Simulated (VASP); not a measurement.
# Sb2Pt (Geversite) with r2SCAN + D3(BJ): from relaxation to properties, part 3 of 4

What structure does Sb2Pt (Geversite) take at this level, and what are its properties? The start is a cell from a database of measured crystal structures.

VASP 6.6.1; r2SCAN with D3(BJ); plane waves and PAW (Pt, Sb).

So far, gap on the k-mesh (eV): step 2 (full relaxation (r2SCAN + D3(BJ))) 0.0429; step 3 (second relaxation) 0.0430. The relaxed cell has a = 6.466 Å (conventional setting).

### Step 5. Band structure (r2SCAN + D3(BJ))

The mesh alone shows little of the dispersion and can miss band extrema, so KPOINTS_OPT adds a path through the symmetry points after the self-consistent cycle.

INCAR

```
SYSTEM = Sb2Pt
PREC = Accurate
ENCUT = 400
EDIFF = 1E-06
NELM = 100
ISMEAR = 0
SIGMA = 0.05
LREAL = .FALSE.
ALGO = Normal
METAGGA = R2SCAN
IVDW = 12
VDW_S6 = 1
VDW_S8 = 0.78981345
VDW_A1 = 0.49484001
VDW_A2 = 5.73083694
LASPH = .TRUE.
NBANDS = 68
LORBIT = 11
LWAVE = .FALSE.
LCHARG = .FALSE.
KPAR = 4
```

POSCAR

```
Sb2Pt
1.0
    6.4662014977      0.0000000000      0.0000000000
    0.0000000000      6.4662014977      0.0000000000
    0.0000000000      0.0000000000      6.4662014977
Pt Sb
4 8
Direct
    0.0000000000      0.5000000000      0.5000000000
    0.5000000000      0.5000000000      0.0000000000
    0.5000000000      0.0000000000      0.5000000000
    0.0000000000      0.0000000000      0.0000000000
    0.3752714340      0.1247285660      0.8752714340
    0.1247285660      0.8752714340      0.3752714340
    0.8752714340      0.3752714340      0.1247285660
    0.6247285660      0.6247285660      0.6247285660
    0.6247285660      0.8752714340      0.1247285660
    0.8752714340      0.1247285660      0.6247285660
    0.1247285660      0.6247285660      0.8752714340
    0.3752714340      0.3752714340      0.3752714340
```

KPOINTS

```
Automatic mesh
0
Gamma
4 4 4
0 0 0
```

KPOINTS_OPT

```
Line mode
12
Line-mode
Reciprocal
  0.00000000   0.00000000   0.00000000 GAMMA
  0.00000000   0.50000000   0.00000000 X

  0.00000000   0.50000000   0.00000000 X
  0.50000000   0.50000000   0.00000000 M

  0.50000000   0.50000000   0.00000000 M
  0.00000000   0.00000000   0.00000000 GAMMA

  0.00000000   0.00000000   0.00000000 GAMMA
  0.50000000   0.50000000   0.50000000 R

  0.50000000   0.50000000   0.50000000 R
  0.00000000   0.50000000   0.00000000 X

  0.50000000   0.50000000   0.00000000 M
  0.50000000   0.50000000   0.50000000 R
```

PAW data sets: Pt and Sb (PBE family, release 64).

The run is started by

```sh
> mpirun -np 4 vasp_std
```

The program printed:

```text
[... set-up lines as in an earlier step ...]
 entering main loop
       N       E                     dE             d eps       ncg     rms          rms(c)
DAV:   1     0.114323315234E+02    0.11432E+02   -0.26729E+04  1496   0.844E+02
DAV:   2    -0.412985034563E+03   -0.42442E+03   -0.39299E+03  1736   0.186E+02
DAV:   3    -0.435674708726E+03   -0.22690E+02   -0.22171E+02  1776   0.456E+01
DAV:   4    -0.435925849759E+03   -0.25114E+00   -0.25075E+00  1696   0.537E+00
DAV:   5    -0.435929822709E+03   -0.39729E-02   -0.39728E-02  1680   0.715E-01    0.170E+01
DAV:   6    -0.418605307742E+03    0.17325E+02   -0.11105E+01  1596   0.166E+01    0.841E+00
DAV:   7    -0.418038207813E+03    0.56710E+00   -0.14650E+00  1572   0.676E+00    0.544E+00
DAV:   8    -0.418108023402E+03   -0.69816E-01   -0.25683E-01  1620   0.155E+00    0.180E+00
DAV:   9    -0.418081740562E+03    0.26283E-01   -0.92769E-02  1572   0.165E+00    0.311E-01
DAV:  10    -0.418084462453E+03   -0.27219E-02   -0.85890E-03  1660   0.306E-01    0.184E-01
DAV:  11    -0.418084739091E+03   -0.27664E-03   -0.42689E-04  1688   0.102E-01    0.109E-01
DAV:  12    -0.418084540669E+03    0.19842E-03   -0.34620E-04  1596   0.103E-01    0.186E-02
DAV:  13    -0.418084545910E+03   -0.52410E-05   -0.26711E-05  1600   0.212E-02    0.922E-03
DAV:  14    -0.418084545287E+03    0.62346E-06   -0.14043E-06  1032   0.690E-03
   1 F= -.42142470E+03 E0= -.42142237E+03  d E =-.466319E-02
 Start KPOINTS_OPT (optional k-point list driver)
k-point batch [1-11\72]
       N       E                     dE             ncg
DAV:   1     0.850946433486E+04    0.33314E+04     1496
DAV:   2     0.375223688163E+04   -0.47572E+04     1744
DAV:   3     0.351098462906E+04   -0.24125E+03     1816
DAV:   4     0.350826265990E+04   -0.27220E+01     1688
DAV:   5     0.350820915995E+04   -0.53500E-01     1692
DAV:   6     0.350820734783E+04   -0.18121E-02     1692
DAV:   7     0.350820727515E+04   -0.72673E-04     1736
DAV:   8     0.350820727220E+04   -0.29521E-05     1332
DAV:   9     0.350820727195E+04   -0.25539E-06     1060
[...]
k-point batch [67-72\72]
       N       E                     dE             ncg
DAV:   1     0.122965161561E+05   -0.49621E+04      816
DAV:   2     0.971114359419E+04   -0.25854E+04      932
DAV:   3     0.957333285900E+04   -0.13781E+03      956
DAV:   4     0.957168302677E+04   -0.16498E+01      940
DAV:   5     0.957165265685E+04   -0.30370E-01      936
DAV:   6     0.957165166246E+04   -0.99439E-03      924
DAV:   7     0.957165162318E+04   -0.39282E-04      944
DAV:   8     0.957165162159E+04   -0.15910E-05      756
DAV:   9     0.957165162146E+04   -0.12694E-06      624
```

Elapsed: 5.4 min, on 4 MPI ranks of Intel Xeon 6975P-C (Granite Rapids), shared host; peak memory 1.6 GiB; 21 min of CPU time.

Parts of OUTCAR (step 5):

```text
   k-points           NKPTS =     11   k-points in BZ     NKDIM =     11   number of bands    NBANDS=     68

   NELECT =      80.0000    total number of electrons

 E-fermi :   9.1195

 k-point     1 :       0.0000    0.0000    0.0000
  band No.  band energies     occupation
    ...
     39       8.5201      2.00000
     40       8.5201      2.00000
     41       9.1421      0.52367
     42       9.1421      0.52366
     43       9.1421      0.52366
     44      10.1851      0.00000
     45      12.5577      0.00000
     46      12.5577      0.00000
     47      12.5577      0.00000
     48      13.7618      0.00000
    ...

 Edisp (eV)   -3.34016

  Total       0.02675     0.02675     0.02675     0.00000     0.00000    -0.00000
  in kB       0.15852     0.15852     0.15852     0.00000     0.00000    -0.00000
  external pressure =        0.16 kB  Pullay stress =        0.00 kB

 POSITION                                       TOTAL-FORCE (eV/Angst)
 -----------------------------------------------------------------------------------
      0.00000      3.23310      3.23310         0.000000      0.000000      0.000000
      3.23310      3.23310      0.00000         0.000000      0.000000      0.000000
      3.23310      0.00000      3.23310         0.000000      0.000000      0.000000
      0.00000      0.00000      0.00000         0.000000      0.000000      0.000000
      2.42658      0.80652      5.65968         0.001515     -0.001515      0.001515
      0.80652      5.65968      2.42658        -0.001515      0.001515      0.001515
      5.65968      2.42658      0.80652         0.001515      0.001515     -0.001515
      4.03962      4.03962      4.03962        -0.001515     -0.001515     -0.001515
      4.03962      5.65968      0.80652        -0.001515      0.001515     -0.001515
      5.65968      0.80652      4.03962         0.001515     -0.001515     -0.001515
      0.80652      4.03962      5.65968        -0.001515     -0.001515      0.001515
      2.42658      2.42658      2.42658         0.001515      0.001515      0.001515
 -----------------------------------------------------------------------------------
    total drift:                                0.000000     -0.000000     -0.000000

  FREE ENERGIE OF THE ION-ELECTRON SYSTEM (eV)
  ---------------------------------------------------
  free  energy   TOTEN  =      -421.4247041400 eV

  energy  without entropy=     -421.4200409546  energy(sigma->0) =     -421.42237255

[... 8 parts as in an earlier step ...]

[... 8 further parts left out ...]
```

Spin-orbit coupling is off here; with elements this heavy it splits and shifts levels by tenths of an eV or more.

This step gave:

- bands: 68
- pressure: 0.01585 GPa
- least gap on mesh and path: 0.02680 eV
- least direct gap on mesh and path: 0.2260 eV
- valence top at k: 0, 0.2273, 0
- least direct gap at k: 0, 0.1818, 0

The electronic bands at the labelled points (eV, zero at the valence-band top; v1 is the highest filled band, c1 the lowest empty one):

```tsv
point	v4	v3	v2	v1	c1	c2	c3	c4
Γ	-2.00	-0.60	-0.60	-0.60	0.03	0.03	0.03	1.07
X	-1.57	-1.57	-0.77	-0.77	0.85	0.85	1.63	1.63
M	-0.83	-0.83	-0.83	-0.83	1.87	1.87	1.87	1.87
Γ	-2.00	-0.60	-0.60	-0.60	0.03	0.03	0.03	1.07
R	-0.76	-0.76	-0.76	-0.76	0.03	0.03	0.03	0.03
X	-1.57	-1.57	-0.77	-0.77	0.85	0.85	1.63	1.63
jump to M	-0.83	-0.83	-0.83	-0.83	1.87	1.87	1.87	1.87
R	-0.76	-0.76	-0.76	-0.76	0.03	0.03	0.03	0.03
```

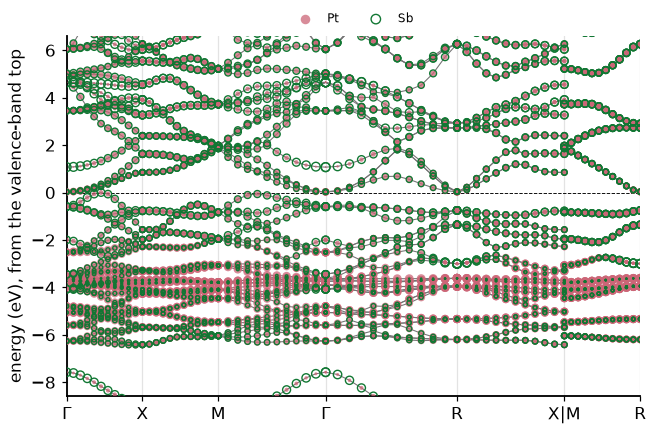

Electronic bands along the path; dots are coloured as in the legend, and their area grows with the weight.

The path finds the gap of the mesh within 0.02 eV, so the mesh comes close to both band edges.

### Step 6. Total and projected DOS (r2SCAN + D3(BJ))

A density of states needs more k-points than a total energy; ISMEAR = -5 takes tetrahedra, and LORBIT projects the states on the PAW spheres. The mesh is finer than in the run before.

INCAR, as its differences from that of step 5:

```diff
@@ -5,3 +5,3 @@
 NELM = 100
-ISMEAR = 0
+ISMEAR = -5
 SIGMA = 0.05
@@ -21 +21,2 @@
 KPAR = 4
+NEDOS = 2001
```

POSCAR is that of step 5.

KPOINTS

```
Automatic mesh
0
Gamma
5 5 5
0 0 0
```

The run is started by

```sh
> mpirun -np 4 vasp_std
```

The program printed:

```text
[... set-up lines as in an earlier step ...]
 entering main loop
       N       E                     dE             d eps       ncg     rms          rms(c)
DAV:   1     0.163118753263E+02    0.16312E+02   -0.26748E+04  1496   0.842E+02
DAV:   2    -0.412225634270E+03   -0.42854E+03   -0.39753E+03  1736   0.188E+02
DAV:   3    -0.435629458522E+03   -0.23404E+02   -0.22858E+02  1768   0.466E+01
DAV:   4    -0.435903452092E+03   -0.27399E+00   -0.27323E+00  1720   0.558E+00
DAV:   5    -0.435907623323E+03   -0.41712E-02   -0.41710E-02  1704   0.736E-01    0.170E+01
DAV:   6    -0.418535955305E+03    0.17372E+02   -0.11143E+01  1620   0.167E+01    0.811E+00
DAV:   7    -0.418009466183E+03    0.52649E+00   -0.14184E+00  1592   0.666E+00    0.539E+00
DAV:   8    -0.418078421108E+03   -0.68955E-01   -0.26207E-01  1644   0.156E+00    0.175E+00
DAV:   9    -0.418051867532E+03    0.26554E-01   -0.90170E-02  1584   0.163E+00    0.278E-01
DAV:  10    -0.418054791904E+03   -0.29244E-02   -0.92703E-03  1708   0.290E-01    0.199E-01
DAV:  11    -0.418054934846E+03   -0.14294E-03   -0.18932E-04  1696   0.487E-02    0.127E-01
DAV:  12    -0.418054784292E+03    0.15055E-03   -0.28896E-04  1608   0.854E-02    0.779E-03
DAV:  13    -0.418054787712E+03   -0.34200E-05   -0.21166E-05  1676   0.150E-02    0.100E-02
DAV:  14    -0.418054787408E+03    0.30411E-06   -0.42234E-07   872   0.277E-03
   1 F= -.42139495E+03 E0= -.42139495E+03  d E =0.000000E+00
```

The job ended after 73 s (4 MPI ranks; peak memory 1.3 GiB; 4.8 min of CPU time).

OUTCAR, selected parts (step 6):

```text
   NELECT =      80.0000    total number of electrons

 E-fermi :   9.0987

 k-point     1 :       0.0000    0.0000    0.0000
  band No.  band energies     occupation
    ...
     36       6.5839      2.00000
     37       7.1158      2.00000
     38       8.5202      2.00000
     39       8.5202      2.00000
     40       8.5202      2.00000
     41       9.1369      0.00000
     42       9.1369      0.00000
     43       9.1369      0.00000
     44      10.1874      0.00000
     45      12.5549      0.00000
    ...

 Edisp (eV)   -3.34016

  Total      -0.14725    -0.14725    -0.14725     0.00000     0.00000     0.00000
  in kB      -0.87259    -0.87259    -0.87259     0.00000     0.00000     0.00000
  external pressure =       -0.87 kB  Pullay stress =        0.00 kB

 POSITION                                       TOTAL-FORCE (eV/Angst)
 -----------------------------------------------------------------------------------
      0.00000      3.23310      3.23310         0.000000      0.000000     -0.000000
      3.23310      3.23310      0.00000         0.000000      0.000000     -0.000000
      3.23310      0.00000      3.23310         0.000000      0.000000     -0.000000
      0.00000      0.00000      0.00000         0.000000      0.000000     -0.000000
      2.42658      0.80652      5.65968        -0.007384      0.007384     -0.007384
      0.80652      5.65968      2.42658         0.007384     -0.007384     -0.007384
      5.65968      2.42658      0.80652        -0.007384     -0.007384      0.007384
      4.03962      4.03962      4.03962         0.007384      0.007384      0.007384
      4.03962      5.65968      0.80652         0.007384     -0.007384      0.007384
      5.65968      0.80652      4.03962        -0.007384      0.007384      0.007384
      0.80652      4.03962      5.65968         0.007384      0.007384     -0.007384
      2.42658      2.42658      2.42658        -0.007384     -0.007384     -0.007384
 -----------------------------------------------------------------------------------
    total drift:                                0.000000     -0.000000     -0.000000

  FREE ENERGIE OF THE ION-ELECTRON SYSTEM (eV)
  ---------------------------------------------------
  free  energy   TOTEN  =      -421.3949462613 eV

  energy  without entropy=     -421.3949462613  energy(sigma->0) =     -421.39494626

[... 8 parts as in an earlier step ...]

[... 9 further parts left out ...]
```

Numbers from this step:

```yaml
free_energy_toten: -421.3949 eV
fermi_energy: 9.099 eV
pressure: -0.08726 GPa
valence_top_at_k: 0.2, 0, 0
least_direct_gap_at_k: 0.2, 0, 0
gap_on_the_k_mesh: 0.04590 eV
least_direct_gap_on_the_k_mesh: 0.2141 eV
```

The density of states has structure finer than the step of the table below, so its rows give means over 1 eV, whole bins alone (the curve runs from -12.0 to 2.68 eV). Peaks (eV: height): total -5.5: 22.2, -4.2: 25.4, -4.0: 35.7, -3.7: 41.6; Pt d -5.5: 10.4, -5.2: 11.5, -4.0: 27.2, -3.7: 34.0; Sb p -6.2: 3.45, -5.5: 3.72, -2.1: 3.99, -0.8: 4.33; Pt p -2.1: 1.22, -1.3: 1.08, -0.8: 1.71, -0.6: 1.09; Sb s -10.9: 5.61, -9.1: 6.46, 0.8: 0.778.

States under -12.0 eV and over 2.7 eV are left out. Table of density of states by energy, zero at the valence-band top; means over each step; values in states/eV/cell:

```tsv
energy (eV)	total	Pt d	Sb p	Pt p	Sb s	Pt s	Sb d
-11	5.05	0.238	0.0998	0.117	2.52	0.146	0.00464
-10	2.52	0.224	0.0621	0.0481	1.17	0.177	0.00483
-9	5.26	0.485	0.104	0.167	2.64	0.177	0.0107
-8	0.210	0.0140	0.00546	0.00814	0.111	0.00768	2.4e-5
-7	0	0	0	0	0	0	0
-6	9.87	3.21	1.81	0.168	0.220	0.877	0.0327
-5	10.5	5.95	1.43	0.155	0.138	0.297	0.0607
-4	19.9	14.6	1.02	0.220	0.239	0.373	0.149
-3	8.43	4.53	1.03	0.364	0.298	0.228	0.0731
-2	7.81	2.16	1.88	0.612	0.206	0.120	0.0825
-1	6.45	0.725	2.03	0.798	0.119	0.0655	0.0829
0	1.42	0.250	0.391	0.158	0.0667	0.0215	0.0174
1	5.00	1.46	1.05	0.166	0.460	0.0973	0.0741
2	4.74	1.04	1.22	0.141	0.312	0.0927	0.108
```

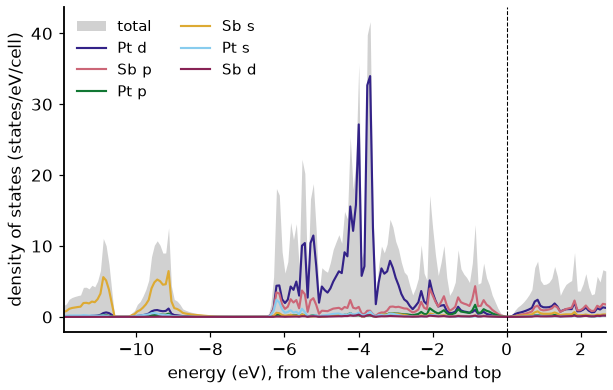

Density of states against energy.

The gap on this mesh is 0.05 eV. In the top eV of the valence band the largest shares in the PAW spheres are Sb p 33 %, Pt p 14 % and Pt d 8 %; in the lowest eV of the conduction band, Pt d 32 %, Sb p 20 % and Sb s 10 %. The rest lies in smaller channels or between the spheres.

(Continued in part 4 of 4.)

[Lines on the potential files, build, host, timing and source positions are cut from VASP's logs without a mark.]

[Logs are printed without paths, hosts, clocks, repeated set-up lines and the standing remarks that a program may print on its own settings, such as how far it seeks lower states.]

[Hosts, paths, dates, database ids (printed as entryN), source tags and the programs' standing remarks are cut or masked in the printed files.]

[A measured line is paired with the nearest computed mode of its activity, which favours agreement.]

[In band tables of VASP the shares of atoms and orbitals are scaled to a sum of 1 inside the atoms' spheres.]
